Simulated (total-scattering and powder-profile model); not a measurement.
# How small crystallites broaden the lines of LiMnO₂

LiMnO₂ in the orthorhombic space group Pmmn, a = 2.808 Å, b = 4.574 Å and c = 5.752 Å. The lines were simulated for Cu Kα₁ and Kα₂ radiation with everything equal but the crystallites: large ones, ones of 50 nm and 30 nm, and ones with a microstrain of 0.4 %. The left panel shows the shape that the simulation gives one line, without its neighbours; the right one shows the widths of all lines. All widths are those of the Kα₁ line alone; the Kα₂ line beside it widens the peak that is measured.

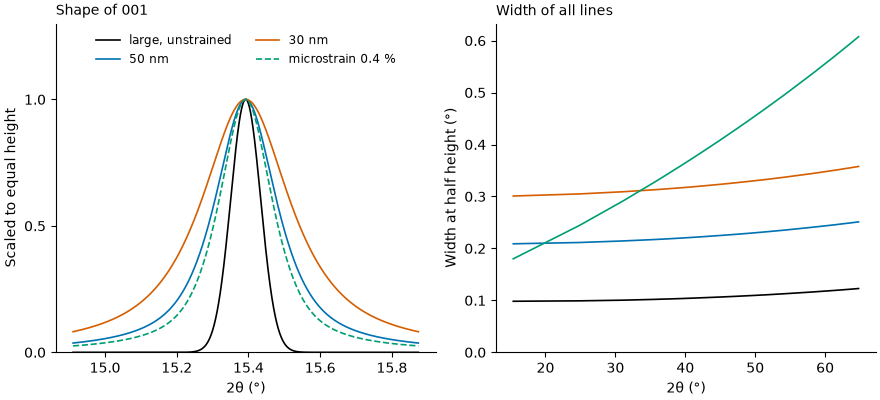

(001) at 15.4° is 0.098° wide for large, unstrained crystallites, which is the instrument's share, and 0.301° for crystallites of 30 nm. Scherrer's formula D = 0.9λ/(β cos θ), with the difference of 0.203° as β, gives 40 nm against the 30 nm put in; the two widths don't simply add, since the instrument's part is Gaussian and that of the size Lorentzian. Microstrain, a spread of the lattice constants, broadens lines by 4ε tan θ and so acts most at high angles (0.180° to 0.608° wide over this range at 0.4 %), while the size broadens them by 1/cos θ, nearly evenly at low angles. That difference tells the two apart.
